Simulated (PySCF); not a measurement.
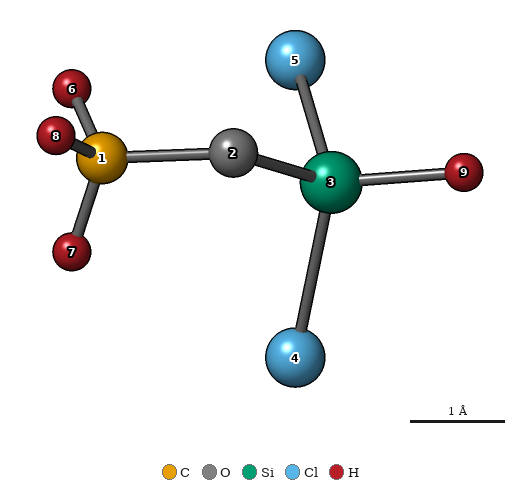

Figure 1. The input geometry (ball-and-stick view, seen at a tilt; atoms are numbered from 1 in the order of the input). Bond lengths as drawn: Cl–Si 2.04 Å, C–H 1.09 to 1.10 Å, C–O 1.42 Å, H–Si 1.48 Å and O–Si 1.66 Å.

# CH4Cl2OSi: property calculation

CH4Cl2OSi, computed with B97M-V/def2-mTZVP, RKS, COSMO solvent tetrahydrofuran (PySCF 2.14.0).

The geometry comes from this level: embedded from SMILES, force field.

## Input (job.py)
```python
import numpy
from pyscf import gto, scf, dft, lo, solvent
from pyscf import df
from rdkit import Chem
from rdkit.Chem import AllChem

rd = Chem.AddHs(Chem.MolFromSmiles('CO[SiH](Cl)Cl'))
AllChem.EmbedMolecule(rd, randomSeed=269)
if AllChem.MMFFOptimizeMolecule(rd) < 0:
    AllChem.UFFOptimizeMolecule(rd)
xyz = rd.GetConformer().GetPositions()
geom = [(a.GetSymbol(), tuple(x)) for a, x in zip(rd.GetAtoms(), xyz)]
for s, x in geom:
    print('%-2s %12.6f %12.6f %12.6f' % (s, *x))

mol = gto.M(
    atom=geom,
    spin=0,
    basis='def2-mtzvp',
    max_memory=1860,
    verbose=4,
)

mf = dft.RKS(mol, xc='b97m-v')
mf = mf.density_fit(auxbasis=df.aug_etb(mol, beta=2.0))
mf = mf.PCM()
mf.with_solvent.method = 'COSMO'
mf.with_solvent.eps = 7.4257
mf.nlcgrids.level = 1
mf.kernel()

e_tot = mf.e_tot
print('E(%s) = %.9f' % ('B97M-V', e_tot))
dip = mf.dip_moment()
pop, q = mf.mulliken_pop()
quad = mf.quad_moment()
occ = mf.mo_coeff[:, mf.mo_occ > 0]
iaos = lo.vec_lowdin(lo.iao.iao(mol, occ), mf.get_ovlp())
c = iaos.T @ mf.get_ovlp() @ occ
pop_iao, q_iao = scf.hf.mulliken_pop(lo.iao.reference_mol(mol), (c * mf.mo_occ[mf.mo_occ > 0]) @ c.T, numpy.eye(c.shape[0]), verbose=0)
print('IAO charges', numpy.round(q_iao, 4))
```

Run on 1 thread of Intel Xeon @ 2.50GHz (Skylake/Cascade Lake), 189 GiB of memory available, shared host.

Command:
```bash
OMP_NUM_THREADS=1 python job.py
```

## The program's output
```
C     -1.279636    -0.291228    -0.364782
O     -0.291580    -0.629019     0.594190
Si     1.196123     0.099549     0.548833
Cl     2.041050    -0.256061    -1.273738
Cl     0.938612     2.117831     0.698320
H     -1.561518     0.765288    -0.300617
H     -0.956834    -0.536773    -1.382283
H     -2.173838    -0.885098    -0.149793
H      2.087622    -0.384488     1.629870

PySCF version 2.14.0

[INPUT] num. atoms = 9
[INPUT] num. electrons = 66
[INPUT] charge = 0
[INPUT] spin (= nelec alpha-beta = 2S) = 0
[INPUT] symmetry False subgroup None
[INPUT] Mole.unit = angstrom
[INPUT] Symbol           X                Y                Z      unit          X                Y                Z       unit  Magmom
[INPUT]  1 C     -1.279636192265  -0.291228217948  -0.364782244226 AA   -2.418161942463  -0.550341571667  -0.689338536691 Bohr   0.0
[INPUT]  2 O     -0.291580189380  -0.629019365142   0.594189535689 AA   -0.551006701278  -1.188674327166   1.122855488534 Bohr   0.0
[INPUT]  3 Si     1.196122825214   0.099549490487   0.548832565547 AA    2.260344550995   0.188121272861   1.037143237126 Bohr   0.0
[INPUT]  4 Cl     2.041049565372  -0.256060908148  -1.273737726910 AA    3.857024685215  -0.483884987607  -2.407015458385 Bohr   0.0
[INPUT]  5 Cl     0.938612321788   2.117830865072   0.698320212690 AA    1.773720225322   4.002120313137   1.319633949232 Bohr   0.0
[INPUT]  6 H     -1.561518333029   0.765287981336  -0.300617130221 AA   -2.950841987913   1.446184691146  -0.568084044471 Bohr   0.0
[INPUT]  7 H     -0.956834120909  -0.536773098185  -1.382282807739 AA   -1.808154435157  -1.014354146603  -2.612135933322 Bohr   0.0
[INPUT]  8 H     -2.173837533800  -0.885098396263  -0.149792819254 AA   -4.107957578183  -1.672593562230  -0.283067403816 Bohr   0.0
[INPUT]  9 H      2.087621657011  -0.384488351209   1.629870414424 AA    3.945033183461  -0.726577681871   3.080008701793 Bohr   0.0

nuclear repulsion = 371.108220500239
number of shells = 61
number of NR pGTOs = 231
number of NR cGTOs = 121
basis = def2-mtzvp
ecp = {}
ETB for Cl: l = 0, exps = 0.3592544684 * 2^n , n = 0..15
ETB for Cl: l = 1, exps = 0.30644175798551293 * 2^n , n = 0..14
ETB for Cl: l = 2, exps = 0.26139285464 * 2^n , n = 0..12
ETB for Cl: l = 3, exps = 0.5362202347021231 * 2^n , n = 0..6
ETB for Cl: l = 4, exps = 1.1 * 2^n , n = 0..0
ETB for H: l = 0, exps = 0.20614482 * 2^n , n = 0..8
ETB for O: l = 0, exps = 0.37009072714 * 2^n , n = 0..14
ETB for O: l = 1, exps = 0.3596832394503125 * 2^n , n = 0..11
ETB for O: l = 2, exps = 0.333207470117343 * 2^n , n = 0..8
ETB for O: l = 3, exps = 0.3238371930770152 * 2^n , n = 0..5
ETB for O: l = 4, exps = 0.3 * 2^n , n = 0..2
ETB for Si: l = 0, exps = 0.171406810724 * 2^n , n = 0..16
ETB for Si: l = 1, exps = 0.15496867321633542 * 2^n , n = 0..14
ETB for Si: l = 2, exps = 0.140106974612 * 2^n , n = 0..12
ETB for Si: l = 3, exps = 0.37430866221876297 * 2^n , n = 0..6
ETB for Si: l = 4, exps = 1.0 * 2^n , n = 0..0
ETB for C: l = 0, exps = 0.190328880056 * 2^n , n = 0..14
ETB for C: l = 1, exps = 0.19565806838574792 * 2^n , n = 0..11
ETB for C: l = 2, exps = 0.20113647342 * 2^n , n = 0..8
ETB for C: l = 3, exps = 0.5672903643391098 * 2^n , n = 0..4
ETB for C: l = 4, exps = 1.6 * 2^n , n = 0..0

******** <class 'pyscf.solvent._attach_solvent.PCMDFRKS'> ********
method = PCMDFRKS
initial guess = minao
damping factor = 0
level_shift factor = 0
DIIS = <class 'pyscf.scf.diis.CDIIS'>
diis_start_cycle = 1
diis_space = 8
diis_damp = 0
SCF conv_tol = 1e-09
SCF conv_tol_grad = None
SCF max_cycles = 50
direct_scf = False
XC library pyscf.dft.libxc version 7.0.0
    S. Lehtola, C. Steigemann, M. J.T. Oliveira, and M. A.L. Marques.,  SoftwareX 7, 1–5 (2018)
XC functionals = b97m-v
radial grids:
    Treutler-Ahlrichs [JCP 102, 346 (1995); DOI:10.1063/1.469408] (M4) radial grids

becke partition: Becke, JCP 88, 2547 (1988); DOI:10.1063/1.454033
pruning grids: <function nwchem_prune>
grids dens level: 3
symmetrized grids: False
atomic radii adjust function: <function treutler_atomic_radii_adjust>
** Following is NLC and NLC Grids **
NLC functional = b97m-v
radial grids:
    Treutler-Ahlrichs [JCP 102, 346 (1995); DOI:10.1063/1.469408] (M4) radial grids

becke partition: Becke, JCP 88, 2547 (1988); DOI:10.1063/1.454033
pruning grids: <function nwchem_prune>
grids dens level: 1
symmetrized grids: False
atomic radii adjust function: <function treutler_atomic_radii_adjust>
small_rho_cutoff = 0
******** <class 'pyscf.solvent.pcm.PCM'> (In testing) ********

WARN: PCM is an experimental feature. It is still in testing.
Features and APIs may be changed in the future.

lebedev_order = 29 (302 grids per sphere)
eps = 7.4257
frozen = False
Set gradient conv threshold to 3.16228e-05
Initial guess from minao.
tot grids = 124376
tot grids = 39296
PCM E_diel = -0.000199960350635701
Solvent Energy = -0.000199960350635701
init E= -1325.85574082131
  HOMO = -0.349314548690656  LUMO = -0.0252935094650039  gap/eV = 8.81706
PCM E_diel = -0.00586015119821389
Solvent Energy = -0.00586015119821389
cycle= 1 E= -1325.39654255135  delta_E= 0.459  |g|= 0.724  |ddm|= 2.49
  HOMO = -0.158009653097454  LUMO = -0.00710157850238103  gap/eV = 4.10642
PCM E_diel = -0.00581082832855062
Solvent Energy = -0.00581082832855062
cycle= 2 E= -1325.13511178574  delta_E= 0.261  |g|= 1.34  |ddm|= 1.58
  HOMO = -0.285798584765892  LUMO = 0.00184376349648092  gap/eV = 7.82715
PCM E_diel = -0.00322243950865205
Solvent Energy = -0.00322243950865205
cycle= 3 E= -1325.49120962245  delta_E= -0.356  |g|= 0.15  |ddm|= 1.14
  HOMO = -0.279398413753149  LUMO = -0.00128467539135003  gap/eV = 7.56786
PCM E_diel = -0.00324861978611088
Solvent Energy = -0.00324861978611088
cycle= 4 E= -1325.49580471202  delta_E= -0.0046  |g|= 0.0523  |ddm|= 0.181
  HOMO = -0.281445220640142  LUMO = -0.00357546525317432  gap/eV = 7.56122
PCM E_diel = -0.00299096146928428
Solvent Energy = -0.00299096146928428
cycle= 5 E= -1325.49644215407  delta_E= -0.000637  |g|= 0.0119  |ddm|= 0.0648
  HOMO = -0.280510223256154  LUMO = -0.0020374129221764  gap/eV = 7.57763
PCM E_diel = -0.00303298693560381
Solvent Energy = -0.00303298693560381
cycle= 6 E= -1325.49648168198  delta_E= -3.95e-05  |g|= 0.00289  |ddm|= 0.0157
  HOMO = -0.280779684639476  LUMO = -0.00227395449836805  gap/eV = 7.57853
PCM E_diel = -0.00303379288378312
Solvent Energy = -0.00303379288378312
cycle= 7 E= -1325.49648385493  delta_E= -2.17e-06  |g|= 0.000433  |ddm|= 0.00323
  HOMO = -0.280812739844876  LUMO = -0.00225878516078329  gap/eV = 7.57984
PCM E_diel = -0.00303266551544365
Solvent Energy = -0.00303266551544365
cycle= 8 E= -1325.49648390111  delta_E= -4.62e-08  |g|= 0.000167  |ddm|= 0.000586
  HOMO = -0.280802781955694  LUMO = -0.00225671756830764  gap/eV = 7.57962
PCM E_diel = -0.00303260365084637
Solvent Energy = -0.00303260365084637
cycle= 9 E= -1325.49648390776  delta_E= -6.65e-09  |g|= 3.86e-05  |ddm|= 0.000131
  HOMO = -0.280804927095279  LUMO = -0.00225907389500066  gap/eV = 7.57962
PCM E_diel = -0.0030326137977798
Solvent Energy = -0.0030326137977798
cycle= 10 E= -1325.49648390811  delta_E= -3.53e-10  |g|= 5.39e-06  |ddm|= 3.52e-05
  HOMO = -0.280803747721503  LUMO = -0.0022592432628068  gap/eV = 7.57958
```

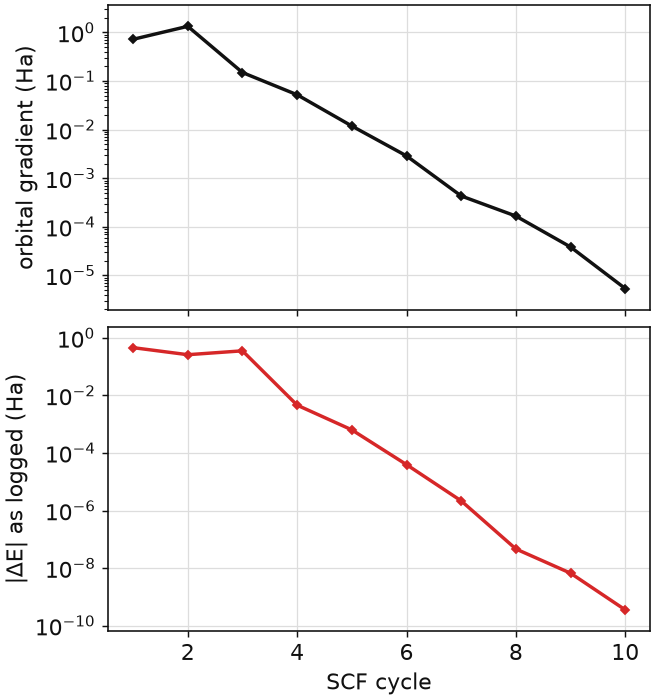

Figure 2. Convergence of the self-consistent field: orbital gradient and size of the energy change against the SCF cycle. The residual falls almost steadily, with no more than small rises.

```
PCM E_diel = -0.00303260400445842
Solvent Energy = -0.00303260400445842
Extra cycle  E= -1325.49648390811  delta_E= 2.73e-12  |g|= 6.06e-06  |ddm|= 1.02e-05
converged SCF energy = -1325.49648390811
E(B97M-V) = -1325.496483908
Dipole moment(X, Y, Z, Debye): -1.02433, -0.50129,  0.03046
 ** Mulliken pop  **
pop of  0 C 1s            0.85389
pop of  0 C 2s            1.12093
pop of  0 C 3s            0.53169
pop of  0 C 4s            0.76866
pop of  0 C 5s            0.02346
pop of  0 C 2px           0.39556
pop of  0 C 2py           0.45806
pop of  0 C 2pz           0.40497
pop of  0 C 3px           0.44841
pop of  0 C 3py           0.55599
pop of  0 C 3pz           0.46808
pop of  0 C 4px           0.09484
pop of  0 C 4py           0.12589
pop of  0 C 4pz           0.07532
pop of  0 C 3dxy          0.01179
pop of  0 C 3dyz          0.00501
pop of  0 C 3dz^2         0.01745
pop of  0 C 3dxz          0.01120
pop of  0 C 3dx2-y2       0.01017
pop of  1 O 1s            0.79194
pop of  1 O 2s            1.18070
pop of  1 O 3s            0.56388
pop of  1 O 4s            1.04287
pop of  1 O 5s            0.17185
pop of  1 O 2px           0.56514
pop of  1 O 2py           0.67249
pop of  1 O 2pz           0.62770
pop of  1 O 3px           0.66331
pop of  1 O 3py           0.72409
pop of  1 O 3pz           0.68832
pop of  1 O 4px           0.07767
pop of  1 O 4py           0.35649
pop of  1 O 4pz           0.30968
pop of  1 O 3dxy          0.00476
pop of  1 O 3dyz          0.00319
pop of  1 O 3dz^2         0.00389
pop of  1 O 3dxz          0.00496
pop of  1 O 3dx2-y2       0.00281
pop of  1 O 4dxy         -0.00505
pop of  1 O 4dyz         -0.00171
pop of  1 O 4dz^2         0.00039
pop of  1 O 4dxz         -0.00175
pop of  1 O 4dx2-y2      -0.00501
pop of  2 Si 1s           2.00437
pop of  2 Si 2s           0.58793
pop of  2 Si 3s           1.38334
pop of  2 Si 4s           0.95747
pop of  2 Si 5s           0.08147
pop of  2 Si 2px          1.94715
pop of  2 Si 2py          1.94520
pop of  2 Si 2pz          1.94585
pop of  2 Si 3px          0.19066
pop of  2 Si 3py          0.17235
pop of  2 Si 3pz          0.18100
pop of  2 Si 4px          0.39287
pop of  2 Si 4py          0.36223
pop of  2 Si 4pz          0.43741
pop of  2 Si 5px          0.07159
pop of  2 Si 5py          0.02946
pop of  2 Si 5pz          0.05206
pop of  2 Si 3dxy         0.05546
pop of  2 Si 3dyz         0.03768
pop of  2 Si 3dz^2        0.05215
pop of  2 Si 3dxz         0.06535
pop of  2 Si 3dx2-y2      0.06654
pop of  3 Cl 1s           2.01269
pop of  3 Cl 2s           0.44624
pop of  3 Cl 3s           1.51149
pop of  3 Cl 4s           1.10346
pop of  3 Cl 5s           0.90341
pop of  3 Cl 2px          1.95737
pop of  3 Cl 2py          1.95796
pop of  3 Cl 2pz          1.95476
pop of  3 Cl 3px          0.36823
pop of  3 Cl 3py          0.37693
pop of  3 Cl 3pz          0.33281
pop of  3 Cl 4px          1.01698
pop of  3 Cl 4py          1.03105
pop of  3 Cl 4pz          0.92860
pop of  3 Cl 5px          0.49762
pop of  3 Cl 5py          0.52875
pop of  3 Cl 5pz          0.37356
pop of  3 Cl 3dxy         0.00126
pop of  3 Cl 3dyz         0.00458
pop of  3 Cl 3dz^2        0.01016
pop of  3 Cl 3dxz         0.00874
pop of  3 Cl 3dx2-y2      0.00136
pop of  4 Cl 1s           2.01269
pop of  4 Cl 2s           0.44624
pop of  4 Cl 3s           1.51149
pop of  4 Cl 4s           1.10345
pop of  4 Cl 5s           0.90343
pop of  4 Cl 2px          1.95796
pop of  4 Cl 2py          1.95407
pop of  4 Cl 2pz          1.95806
pop of  4 Cl 3px          0.37683
pop of  4 Cl 3py          0.32308
pop of  4 Cl 3pz          0.37805
pop of  4 Cl 4px          1.03206
pop of  4 Cl 4py          0.90772
pop of  4 Cl 4pz          1.03689
pop of  4 Cl 5px          0.52840
pop of  4 Cl 5py          0.34510
pop of  4 Cl 5pz          0.52643
pop of  4 Cl 3dxy         0.00526
pop of  4 Cl 3dyz         0.00487
pop of  4 Cl 3dz^2        0.00409
pop of  4 Cl 3dxz         0.00032
pop of  4 Cl 3dx2-y2      0.01155
pop of  5 H 1s            0.27894
pop of  5 H 2s            0.39659
pop of  5 H 3s            0.14441
pop of  6 H 1s            0.27894
pop of  6 H 2s            0.39657
pop of  6 H 3s            0.14439
pop of  7 H 1s            0.27836
pop of  7 H 2s            0.40228
pop of  7 H 3s            0.13562
pop of  8 H 1s            0.26196
pop of  8 H 2s            0.53845
pop of  8 H 3s            0.24388
 ** Mulliken atomic charges  **
charge of    0C =     -0.38137
charge of    1O =     -0.44259
charge of    2Si =      0.98041
charge of    3Cl =     -0.32802
charge of    4Cl =     -0.32804
charge of    5H =      0.18006
charge of    6H =      0.18010
charge of    7H =      0.18375
charge of    8H =     -0.04429
Traceless quadrupole moment (Debye*A):

IAO charges [-0.1982 -0.652   1.1813 -0.3246 -0.3246  0.1398  0.1398  0.1629 -0.1243]
```

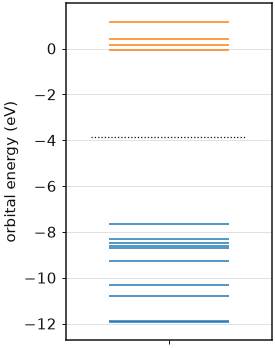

Figure 3. Orbital energies near the frontier; the dotted line parts filled from empty levels, and levels within 0.02 eV of each other stand side by side. Highest filled −7.64 eV, lowest empty −0.06 eV, 7.58 eV apart.

## Key numbers

| quantity | value |
| --- | --- |
| outcome | converged |
| total energy | −1325.496484 hartree |
| solvation energy | −0.003033 hartree |
| basis functions | 121 |
| HOMO | −7.64 eV |
| LUMO | −0.06 eV |
| dipole moment | 1.14 D |
| wall time | 7.5 min |
| peak memory | 0.63 GiB |
